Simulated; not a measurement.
# MnI₂O₆: which moments are parallel?

MnI₂O₆, monoclinic, space group P2₁ (No. 4). Collinear spins, PBEsol+U. Red arrows stand for moments up, blue ones for moments down; the arrows' direction in space is only a way to draw them. Other atoms are drawn small. Thin lines mark a cell that repeats in the calculation.

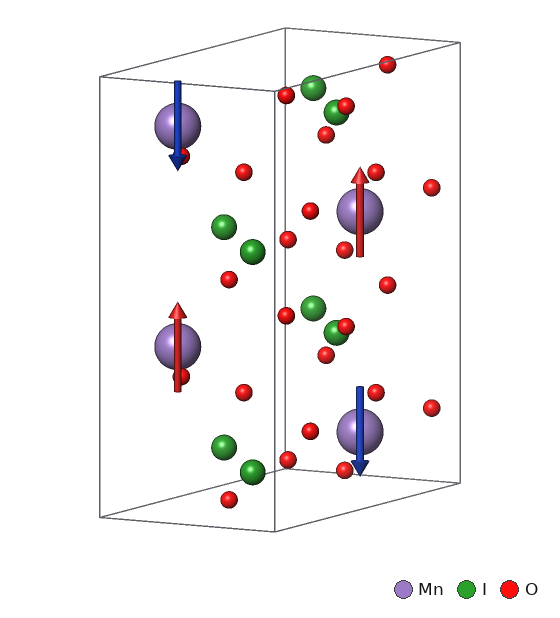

The Mn atoms carry 4.16 μB each, as the program attributes them to the atoms. Counted once each, as many moments point up as down, so the order is antiferromagnetic. Seen from any one Mn atom, both Mn at 5.03 Å are parallel; both Mn at 5.61 Å are antiparallel; both Mn at 5.95 Å are antiparallel. Whether this order is the lowest in energy takes runs of other orders to tell.

Run time: 6.7 s on 1 × NVIDIA GB200 (shared by up to 2 runs) with 32 threads of Arm Neoverse V2, shared host (SCF, PBEsol+U, spin-polarised, MnI2O6, 36 atoms, k-mesh 2×6×4, cutoff 420 eV).
